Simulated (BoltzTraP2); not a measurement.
# Ga₂AsP: Seebeck coefficient across the gap

Ga₂AsP (space group R3m, No. 160); a = 3.922 Å and c = 19.226 Å. Bands from the unnamed code with r²SCAN, interpolated and summed by BoltzTraP2 with a constant relaxation time.

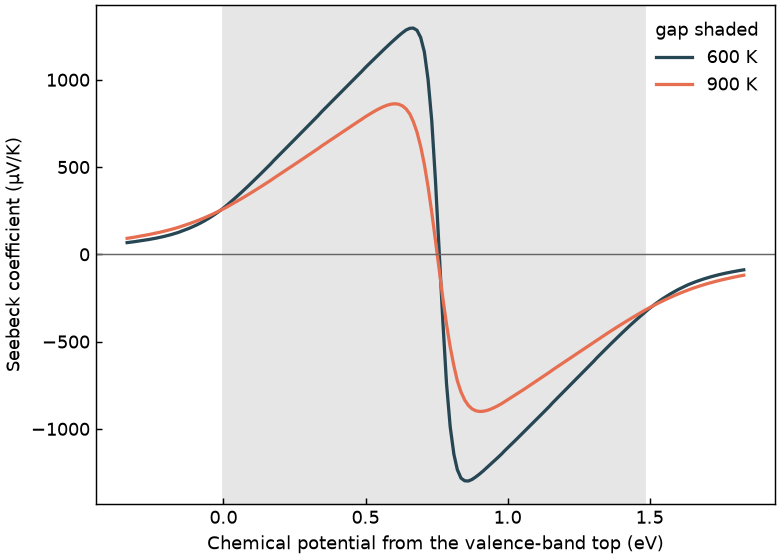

At 600 K S reaches 1296 µV/K on the hole side of the gap and −1299 µV/K on the electron side. It passes through zero at 0.76 eV, where the parts of holes and electrons cancel, close to the middle of the gap. The rule of Goldsmid and Sharp, E_g ≈ 2e|S|T at the largest |S|, gives 1.56 eV; the gap of these bands is 1.49 eV. r²SCAN tends to make gaps too small, and the peaks with them. The bands have no spin–orbit coupling, which in a crystal with As shifts and splits the band edges somewhat. Whether Ga₂AsP takes this structure at room conditions isn't tested here.

Values given without a source come from calculations.

Measured cost of this study's runs, whether or not they are used above (r2SCAN, Ga2AsP, 4 atoms), all on 2 threads of Intel Xeon Platinum 8488C (Sapphire Rapids), shared host:

| program | run | k-mesh | cutoff | dense mesh | wall time |
| --- | --- | --- | --- | --- | --- |
| unnamed code | SCF | 9×9×9 | 500 eV | – | 15 s |
| unnamed code | SCF, dense-mesh levels and bands, from a saved state | 9×9×9 | 500 eV | 18×18×18 | 66 s |
| BoltzTraP2 | BoltzTraP2 interpolation and integration | – | – | 18×18×18 | 8.4 s |
